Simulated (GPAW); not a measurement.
System: SrO, space group Fm-3m (No. 225).

Structure:
```
CELL_PARAMETERS angstrom
0.00000 2.58925 2.58925
2.58925 0.00000 2.58925
2.58925 2.58925 0.00000
ATOMIC_POSITIONS crystal
Sr 0.50000 0.50000 0.50000
O 0.00000 0.00000 0.00000
```

Method: PAW DFT in plane waves, on a grid or in atomic orbitals, no spin polarisation; elastic constants in Voigt order on the axes of the given cell (GPAW 26.7.0). Level: revTPSS.

| setting | value |
| --- | --- |
| k mesh | 6×6×6 |
| occupations | Fermi–Dirac |
| smearing width | 0.05 eV |
| potentials | GPAW PAW data sets (gpaw data 1.2.1) |
| wave cutoff | 800 eV |
| read at | relaxed cell |
| program settings | basis pw, grid held yes |

The cell shown is the relaxed one, at which the result was read.

What does the calculation give for the sound velocities against the direction of travel in the xy plane, from the elastic constants and the density?

Along x the longitudinal wave runs at 5.94 km/s and the transverse ones at 3.25 and 3.25 km/s, the same along y and z; along x + y they run at 5.73, 3.61 and 3.25 km/s (density 4.96 g/cm³). Over all directions E runs from 131 to 156 GPa, a ratio of 1.19. E is 156 GPa along x, y and z alike, and 131 GPa along the body diagonal x + y + z. The Hill averages are K = 89 GPa and G = 57 GPa; K/G = 1.56.

Stiffness matrix C (GPa), Voigt order:
|  | xx | yy | zz | yz | xz | xy |
| --- | --- | --- | --- | --- | --- | --- |
| xx | 174.8 | 45.7 | 45.7 | 0.0 | 0.0 | 0.0 |
| yy | 45.7 | 174.8 | 45.7 | 0.0 | 0.0 | 0.0 |
| zz | 45.7 | 45.7 | 174.8 | 0.0 | 0.0 | 0.0 |
| yz | 0.0 | 0.0 | 0.0 | 52.3 | 0.0 | 0.0 |
| xz | 0.0 | 0.0 | 0.0 | 0.0 | 52.3 | 0.0 |
| xy | 0.0 | 0.0 | 0.0 | 0.0 | 0.0 | 52.3 |

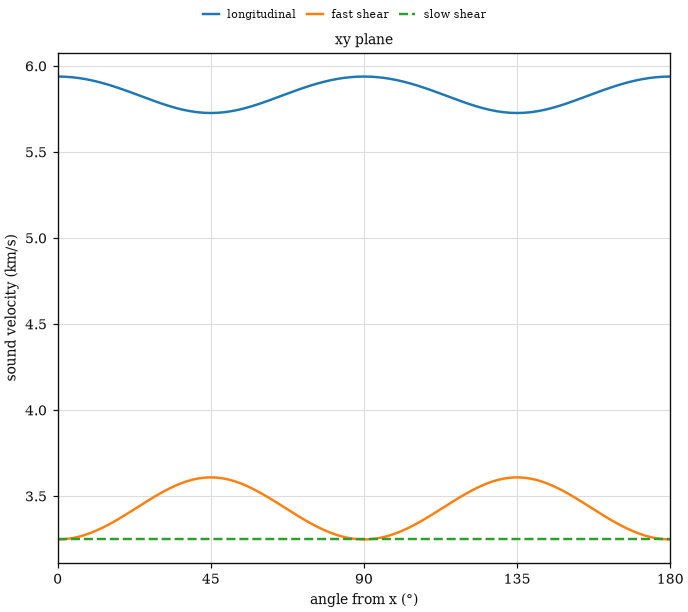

Timing: the revTPSS elastic-constant run behind this (2 atoms in its input) took 11 min of wall time on one thread of Arm Neoverse V1. The host was shared, so the time is rough.
